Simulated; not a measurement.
# Molecular dynamics of CH6BPSi (part 1 of 3)

CH6BPSi, computed with RKS revPBE/def2-SVP.

The geometry comes from this level: PBE0-D4/def2-TZVP. Figures and captions count atoms from 1; the log counts them from 0 in places.

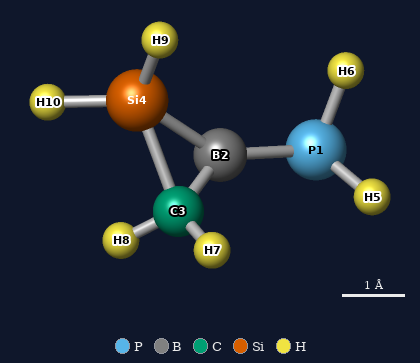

Fig. 1: The input geometry (ball-and-stick view, seen at a tilt; atoms are numbered from 1 in the order of the input). Bond lengths as drawn: B–C 1.53 Å, B–P 1.85 Å, B–Si 1.93 Å, C–H 1.09 Å, C–Si 1.93 Å, H–P 1.41 to 1.42 Å and H–Si 1.48 Å.

### Results in brief

| quantity | value |
| --- | --- |
| outcome | finished |
| mean temperature over the second half | 619 K |
| trajectory | 50 steps, 50 fs |
| ensemble | nvt_langevin |
| temperature in the input | 700 K |
| time step | 1 fs |
| potential energy (last step) | −18964.4806 eV |
| SCF solution under orbital rotations (last step) | stable |
| largest force (length of the vector) (last step) | 2.841 eV/Å |
| dipole moment (last step) | 1.34 D |
| hardware | 2 threads of Arm Neoverse N1, 23 GiB of memory available, shared host |
| wall time | 2.2 min (CPU time 4.2 min) |
| peak memory | 0.12 GiB |

So short a trajectory is not equilibrated. The logged temperature at the start can lie below the typed one, since it is counted over all degrees of freedom.

### Input file
```yaml
crystal:
  periodic: [false, false, false]
  atoms:
    - {symbol: P, position_ang: [-1.940280, 0.740247, -0.967695]}
    - {symbol: B, position_ang: [-0.551606, 0.045427, 0.042627]}
    - {symbol: C, position_ang: [0.411976, -1.138375, 0.030846]}
    - {symbol: Si, position_ang: [1.017659, 0.326446, 1.130196]}
    - {symbol: H, position_ang: [-1.667034, 0.258837, -2.270478]}
    - {symbol: H, position_ang: [-1.546074, 2.084566, -1.141750]}
    - {symbol: H, position_ang: [0.761019, -1.611636, -0.883936]}
    - {symbol: H, position_ang: [0.315260, -1.868442, 0.840847]}
    - {symbol: H, position_ang: [2.076780, 1.275908, 0.709140]}
    - {symbol: H, position_ang: [1.205500, -0.164079, 2.513103]}
basis:
  gaussian: {orbitals: def2-SVP}
hamiltonian: {xc: {name: revPBE}}
md: {timestep: 1 fs, n_steps: 50, ensemble: nvt_langevin, temperature: 700, initial_velocities: maxwell_boltzmann, friction: 0.01, seed: 575}
```

Run as:
```bash
dft run in.yaml --threads 2 --pin off --events-out ev --progress --plain --max-ram 4352MiB
```

### Log
```
Functional definition: revPBE
  name "revPBE"
  cite "Zhang & Yang, Phys. Rev. Lett. 80, 890 (1998) doi:10.1103/PhysRevLett.80.890"
  cite "Perdew, Burke & Ernzerhof, Phys. Rev. Lett. 77, 3865 (1996) doi:10.1103/PhysRevLett.77.3865"
  parameter kappa = 1.245
  parameter beta = 0.06672455060314922
  exchange = pbe_x(kappa = kappa, mu = beta*pi^2/3)
  correlation = pbe_c(beta = beta)
1063 factors; their error is unknown
mean field evaluation 1: about -18954.9571 eV, gradient 6.0e1 eV
mean field evaluation 2: about -18913.3924 eV, gradient 1.2e2 eV
mean field evaluation 4: about -18964.8806 eV, gradient 9.7e0 eV
mean field evaluation 8: about -18965.2361 eV, gradient 1.5e-1 eV
mean field evaluation 16: about -18965.1841 eV, gradient 2.8e-4 eV
mean field -18965.18410006 eV, -696.9576606137 hartree, gradient 6.4e-5 eV, S^2 0.000000; 0 other end points of the search recorded, 0 dependent functions left out
the calculation of the forces begins
reference -18965.18414295 eV, -696.9576621898 hartree; 23, 23 occupied and 71, 71 virtual orbitals, 1063 factors
md step     0: t =     0.00 fs  T =   630.0 K  F+E_penalty+E_count = -18965.18410006 eV  E_kin = 0.814338 eV  (28 SCF iters)
these checks for a lower state are left out or cut short: starts, cluster_reference, orbital_swaps, neighbouring_geometries, increment
1063 factors; their error is unknown
mean field -18965.17183692 eV, -696.9572099516 hartree, gradient 2.2e-5 eV, S^2 0.000000; 0 other end points of the search recorded, 0 dependent functions left out
the calculation of the forces begins
reference -18965.17187986 eV, -696.9572115295 hartree; 23, 23 occupied and 71, 71 virtual orbitals, 1063 factors
md step     1: t =     1.00 fs  T =   646.0 K  F+E_penalty+E_count = -18965.17183692 eV  E_kin = 0.835056 eV  (29 SCF iters)
[... from here on the SCF iterations and repeated set-up lines of each step are left out, up to the last step ...]
md step     2: t =     2.00 fs  T =   633.1 K  F+E_penalty+E_count = -18965.11648577 eV  E_kin = 0.818352 eV  (30 SCF iters)
md step     3: t =     3.00 fs  T =   557.5 K  F+E_penalty+E_count = -18965.01778708 eV  E_kin = 0.720646 eV  (30 SCF iters)
md step     4: t =     4.00 fs  T =   499.6 K  F+E_penalty+E_count = -18964.88934620 eV  E_kin = 0.645845 eV  (30 SCF iters)
md step     5: t =     5.00 fs  T =   433.9 K  F+E_penalty+E_count = -18964.76158372 eV  E_kin = 0.560804 eV  (30 SCF iters)
md step     6: t =     6.00 fs  T =   382.7 K  F+E_penalty+E_count = -18964.66663389 eV  E_kin = 0.494692 eV  (30 SCF iters)
md step     7: t =     7.00 fs  T =   385.5 K  F+E_penalty+E_count = -18964.61823614 eV  E_kin = 0.498288 eV  (31 SCF iters)
md step     8: t =     8.00 fs  T =   345.9 K  F+E_penalty+E_count = -18964.61337604 eV  E_kin = 0.447114 eV  (30 SCF iters)
md step     9: t =     9.00 fs  T =   389.3 K  F+E_penalty+E_count = -18964.64514094 eV  E_kin = 0.503242 eV  (31 SCF iters)
md step    10: t =    10.00 fs  T =   474.7 K  F+E_penalty+E_count = -18964.70896186 eV  E_kin = 0.613599 eV  (30 SCF iters)
md step    11: t =    11.00 fs  T =   543.7 K  F+E_penalty+E_count = -18964.77654440 eV  E_kin = 0.702750 eV  (30 SCF iters)
md step    12: t =    12.00 fs  T =   569.6 K  F+E_penalty+E_count = -18964.82083698 eV  E_kin = 0.736315 eV  (29 SCF iters)
md step    13: t =    13.00 fs  T =   575.8 K  F+E_penalty+E_count = -18964.84429083 eV  E_kin = 0.744343 eV  (30 SCF iters)
md step    14: t =    14.00 fs  T =   627.9 K  F+E_penalty+E_count = -18964.84728341 eV  E_kin = 0.811565 eV  (30 SCF iters)
md step    15: t =    15.00 fs  T =   654.4 K  F+E_penalty+E_count = -18964.82172415 eV  E_kin = 0.845898 eV  (29 SCF iters)
md step    16: t =    16.00 fs  T =   659.1 K  F+E_penalty+E_count = -18964.77075643 eV  E_kin = 0.851969 eV  (30 SCF iters)
md step    17: t =    17.00 fs  T =   639.9 K  F+E_penalty+E_count = -18964.69926898 eV  E_kin = 0.827147 eV  (29 SCF iters)
md step    18: t =    18.00 fs  T =   580.9 K  F+E_penalty+E_count = -18964.62217889 eV  E_kin = 0.750816 eV  (30 SCF iters)
md step    19: t =    19.00 fs  T =   546.7 K  F+E_penalty+E_count = -18964.56478257 eV  E_kin = 0.706660 eV  (30 SCF iters)
md step    20: t =    20.00 fs  T =   528.7 K  F+E_penalty+E_count = -18964.54932999 eV  E_kin = 0.683411 eV  (30 SCF iters)
md step    21: t =    21.00 fs  T =   552.8 K  F+E_penalty+E_count = -18964.58943697 eV  E_kin = 0.714565 eV  (30 SCF iters)
md step    22: t =    22.00 fs  T =   638.0 K  F+E_penalty+E_count = -18964.67288677 eV  E_kin = 0.824706 eV  (30 SCF iters)
md step    23: t =    23.00 fs  T =   738.8 K  F+E_penalty+E_count = -18964.76027247 eV  E_kin = 0.954974 eV  (30 SCF iters)
md step    24: t =    24.00 fs  T =   729.5 K  F+E_penalty+E_count = -18964.80461932 eV  E_kin = 0.942893 eV  (30 SCF iters)
md step    25: t =    25.00 fs  T =   776.0 K  F+E_penalty+E_count = -18964.80116872 eV  E_kin = 1.003064 eV  (30 SCF iters)
md step    26: t =    26.00 fs  T =   767.9 K  F+E_penalty+E_count = -18964.78713215 eV  E_kin = 0.992524 eV  (30 SCF iters)
md step    27: t =    27.00 fs  T =   844.9 K  F+E_penalty+E_count = -18964.79061930 eV  E_kin = 1.092152 eV  (30 SCF iters)
md step    28: t =    28.00 fs  T =   811.5 K  F+E_penalty+E_count = -18964.80266073 eV  E_kin = 1.048915 eV  (31 SCF iters)
md step    29: t =    29.00 fs  T =   763.3 K  F+E_penalty+E_count = -18964.81150913 eV  E_kin = 0.986690 eV  (31 SCF iters)
md step    30: t =    30.00 fs  T =   802.6 K  F+E_penalty+E_count = -18964.79894389 eV  E_kin = 1.037402 eV  (31 SCF iters)
md step    31: t =    31.00 fs  T =   739.0 K  F+E_penalty+E_count = -18964.76018507 eV  E_kin = 0.955167 eV  (31 SCF iters)
md step    32: t =    32.00 fs  T =   676.7 K  F+E_penalty+E_count = -18964.72803787 eV  E_kin = 0.874733 eV  (31 SCF iters)
md step    33: t =    33.00 fs  T =   725.1 K  F+E_penalty+E_count = -18964.71856978 eV  E_kin = 0.937272 eV  (30 SCF iters)
md step    34: t =    34.00 fs  T =   683.0 K  F+E_penalty+E_count = -18964.70981873 eV  E_kin = 0.882854 eV  (31 SCF iters)
md step    35: t =    35.00 fs  T =   694.9 K  F+E_penalty+E_count = -18964.68086920 eV  E_kin = 0.898247 eV  (31 SCF iters)
md step    36: t =    36.00 fs  T =   663.6 K  F+E_penalty+E_count = -18964.63435987 eV  E_kin = 0.857792 eV  (31 SCF iters)
md step    37: t =    37.00 fs  T =   638.3 K  F+E_penalty+E_count = -18964.58985183 eV  E_kin = 0.825070 eV  (31 SCF iters)
md step    38: t =    38.00 fs  T =   626.5 K  F+E_penalty+E_count = -18964.54787232 eV  E_kin = 0.809845 eV  (30 SCF iters)
md step    39: t =    39.00 fs  T =   593.1 K  F+E_penalty+E_count = -18964.49215160 eV  E_kin = 0.766623 eV  (31 SCF iters)
md step    40: t =    40.00 fs  T =   567.2 K  F+E_penalty+E_count = -18964.41818130 eV  E_kin = 0.733186 eV  (31 SCF iters)
md step    41: t =    41.00 fs  T =   458.7 K  F+E_penalty+E_count = -18964.34316405 eV  E_kin = 0.592868 eV  (31 SCF iters)
md step    42: t =    42.00 fs  T =   397.7 K  F+E_penalty+E_count = -18964.29307227 eV  E_kin = 0.514037 eV  (31 SCF iters)
md step    43: t =    43.00 fs  T =   380.9 K  F+E_penalty+E_count = -18964.29199629 eV  E_kin = 0.492340 eV  (31 SCF iters)
md step    44: t =    44.00 fs  T =   445.7 K  F+E_penalty+E_count = -18964.34035662 eV  E_kin = 0.576066 eV  (31 SCF iters)
md step    45: t =    45.00 fs  T =   443.9 K  F+E_penalty+E_count = -18964.37060003 eV  E_kin = 0.573811 eV  (31 SCF iters)
md step    46: t =    46.00 fs  T =   410.6 K  F+E_penalty+E_count = -18964.36431317 eV  E_kin = 0.530752 eV  (31 SCF iters)
md step    47: t =    47.00 fs  T =   449.0 K  F+E_penalty+E_count = -18964.36602657 eV  E_kin = 0.580369 eV  (31 SCF iters)
md step    48: t =    48.00 fs  T =   509.7 K  F+E_penalty+E_count = -18964.39980680 eV  E_kin = 0.658823 eV  (30 SCF iters)
md step    49: t =    49.00 fs  T =   576.1 K  F+E_penalty+E_count = -18964.44935736 eV  E_kin = 0.744687 eV  (30 SCF iters)
these checks for a lower state are left out or cut short: starts, cluster_reference, orbital_swaps, neighbouring_geometries, increment
1063 factors; their error is unknown
mean field -18964.48051159 eV, -696.9318042144 hartree, gradient 2.4e-5 eV, S^2 0.000000; 0 other end points of the search recorded, 0 dependent functions left out
the calculation of the forces begins
reference -18964.48055630 eV, -696.9318058573 hartree; 23, 23 occupied and 71, 71 virtual orbitals, 1063 factors
1063 factors; their error is unknown
mean field evaluation 416: about -18964.4846 eV, gradient 3.8e0 eV
mean field -18964.48051159 eV, -696.9318042144 hartree, gradient 2.4e-5 eV, S^2 0.000000; 1 other end points of the search recorded, 0 dependent functions left out
the calculation of the forces begins
reference -18964.48055630 eV, -696.9318058573 hartree; 23, 23 occupied and 71, 71 virtual orbitals, 1063 factors
md step    50: t =    50.00 fs  T =   653.3 K  F+E_penalty+E_count = -18964.48051159 eV  E_kin = 0.844422 eV  (29 SCF iters)
```

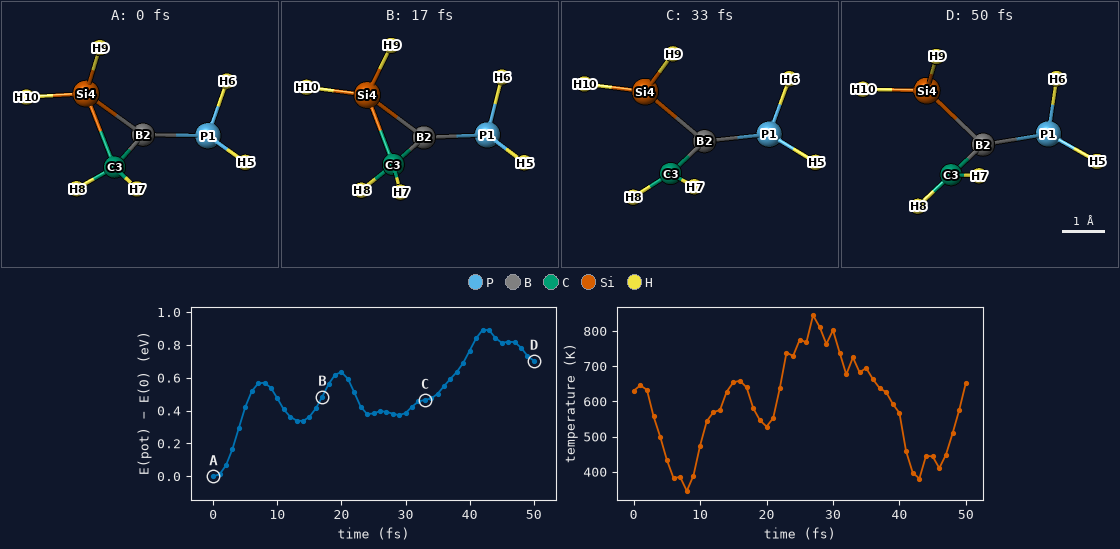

Fig. 2: Frames of the molecular dynamics (ball-and-stick, seen at a tilt) above the curves, on which the letters mark them. The trajectory kept here has 51 frames over 50 fs. The temperature starts at 630 K, ranges from 346 to 845 K and averages 619 K over the second half. The potential energy ends 0.704 eV above its first value. After an unweighted best fit of the last frame on the first, the root-mean-square displacement is 0.31 Å.

```
Total energy: -18964.48055630 eV, -696.9318058573 hartree
Atom 0 at    -1.820157     0.683619    -1.208704 Å, force     0.978793    -0.772891     0.613721 eV/Å
Atom 1 at    -0.277481    -0.214989    -0.312299 Å, force    -2.374345     1.522407    -0.343525 eV/Å
Atom 2 at     0.841403    -1.158345    -0.270605 Å, force     2.472843    -0.152760    -0.265512 eV/Å
Atom 3 at     0.826195     0.340134     1.273313 Å, force     0.034590    -1.217723     0.503484 eV/Å
Atom 4 at    -1.668088     0.687678    -2.660138 Å, force     0.243738    -0.005583     0.407653 eV/Å
Atom 5 at    -1.361744     1.989931    -0.861304 Å, force    -0.088277     0.193897    -0.261636 eV/Å
Atom 6 at     1.550604    -0.798727    -1.102973 Å, force    -0.609234    -0.586723     0.414010 eV/Å
Atom 7 at     1.115081    -2.204542     0.014287 Å, force    -0.397647     0.566936     0.082816 eV/Å
Atom 8 at     1.982787     1.259621     1.144228 Å, force     0.218787     0.362179    -0.331805 eV/Å
Atom 9 at     1.108602    -0.371178     2.633834 Å, force    -0.479247     0.090260    -0.819207 eV/Å
Dipole moment:     0.119196    -0.023033    -0.250432 e Å
```

### Trajectory as extended XYZ (Å, eV, eV/Å), 45 of the 51 frames kept, from step=0 to step=50
```
10
Properties=species:S:1:pos:R:3:forces:R:3 step=0 time_fs=0.0 energy=-18965.18410 temperature=630.0
P    -1.9403    0.7402   -0.9677   -0.3811  -0.1170   0.2570
B    -0.5516    0.0454    0.0426   -0.3279   0.1541  -0.0086
C     0.4120   -1.1384    0.0308   -0.0288  -0.0468  -0.0953
Si    1.0177    0.3264    1.1302    0.1034   0.3336   0.2477
H    -1.6670    0.2588   -2.2705    0.0420  -0.1427  -0.4155
H    -1.5461    2.0846   -1.1418    0.0737   0.4305  -0.0651
H     0.7610   -1.6116   -0.8839    0.2232  -0.3141  -0.5439
H     0.3153   -1.8684    0.8408   -0.0469  -0.4039   0.3793
H     2.0768    1.2759    0.7091    0.2683   0.2247  -0.0942
H     1.2055   -0.1641    2.5131    0.0740  -0.1183   0.3386
10
Properties=species:S:1:pos:R:3:forces:R:3 step=1 time_fs=1.0 energy=-18965.17184 temperature=646.0
P    -1.9375    0.7379   -0.9661   -0.5604   0.1385  -0.0459
B    -0.5620    0.0475    0.0328    0.2895  -0.1912   0.2702
C     0.4261   -1.1390    0.0272   -0.1688   0.3904  -0.4564
Si    1.0124    0.3239    1.1301    0.2151   0.4509   0.4735
H    -1.6362    0.2894   -2.2748    0.0063  -0.2106  -0.4164
H    -1.5298    2.0830   -1.1387    0.0140   0.3724   0.0234
H     0.7890   -1.5918   -0.9052    0.1025  -0.3183  -0.0877
H     0.2949   -1.8266    0.8658   -0.0095  -0.6540   0.2939
H     2.0686    1.3061    0.7382    0.1154   0.0922  -0.0997
H     1.2100   -0.1409    2.5391   -0.0041  -0.0702   0.0449
10
Properties=species:S:1:pos:R:3:forces:R:3 step=2 time_fs=2.0 energy=-18965.11649 temperature=633.1
P    -1.9352    0.7353   -0.9652   -0.6947   0.4722  -0.4335
B    -0.5708    0.0500    0.0229    0.8805  -0.5191   0.5295
C     0.4417   -1.1389    0.0220   -0.2733   0.5879  -0.6928
Si    1.0078    0.3218    1.1304    0.3798   0.6413   0.6489
H    -1.6060    0.3192   -2.2831   -0.0439  -0.2506  -0.3340
H    -1.5115    2.0859   -1.1367   -0.0784   0.2111   0.1210
H     0.8213   -1.5754   -0.9294   -0.0704  -0.2760   0.4450
H     0.2735   -1.7908    0.8905    0.0616  -0.7189   0.0145
H     2.0613    1.3429    0.7655   -0.0892  -0.1068  -0.0877
H     1.2150   -0.1183    2.5632   -0.0720  -0.0411  -0.2110
10
Properties=species:S:1:pos:R:3:forces:R:3 step=3 time_fs=3.0 energy=-18965.01779 temperature=557.5
P    -1.9330    0.7328   -0.9643   -0.8171   0.7344  -0.9139
B    -0.5788    0.0528    0.0136    1.4358  -0.8232   0.7874
C     0.4561   -1.1378    0.0153   -0.4134   0.6497  -0.6280
Si    1.0034    0.3190    1.1309    0.5607   0.8757   0.7961
H    -1.5723    0.3433   -2.2938   -0.1249  -0.2448  -0.1458
H    -1.4932    2.0876   -1.1314   -0.1605   0.0816   0.1970
H     0.8537   -1.5616   -0.9490   -0.2172  -0.2696   0.8417
H     0.2523   -1.7606    0.9156    0.1707  -0.6399  -0.4248
H     2.0547    1.3800    0.7892   -0.3009  -0.3293  -0.0761
H     1.2214   -0.0938    2.5863   -0.1333  -0.0346  -0.4336
10
Properties=species:S:1:pos:R:3:forces:R:3 step=5 time_fs=5.0 energy=-18964.76158 temperature=433.9
P    -1.9266    0.7272   -0.9637   -1.1050   1.1463  -1.7115
B    -0.5910    0.0569   -0.0035    2.4171  -1.3345   1.2656
C     0.4850   -1.1331    0.0014   -0.8507   0.7467   0.0331
Si    0.9963    0.3116    1.1331    0.7489   1.2819   1.0125
H    -1.5141    0.3808   -2.3112   -0.2706  -0.2243   0.1562
H    -1.4594    2.0872   -1.1095   -0.2848  -0.0733   0.2767
H     0.9121   -1.5391   -0.9646   -0.3223  -0.3954   1.0640
H     0.2100   -1.7169    0.9529    0.4346  -0.4137  -1.2794
H     2.0335    1.4416    0.8357   -0.5515  -0.6454  -0.1129
H     1.2247   -0.0439    2.6230   -0.2158  -0.0883  -0.7044
```
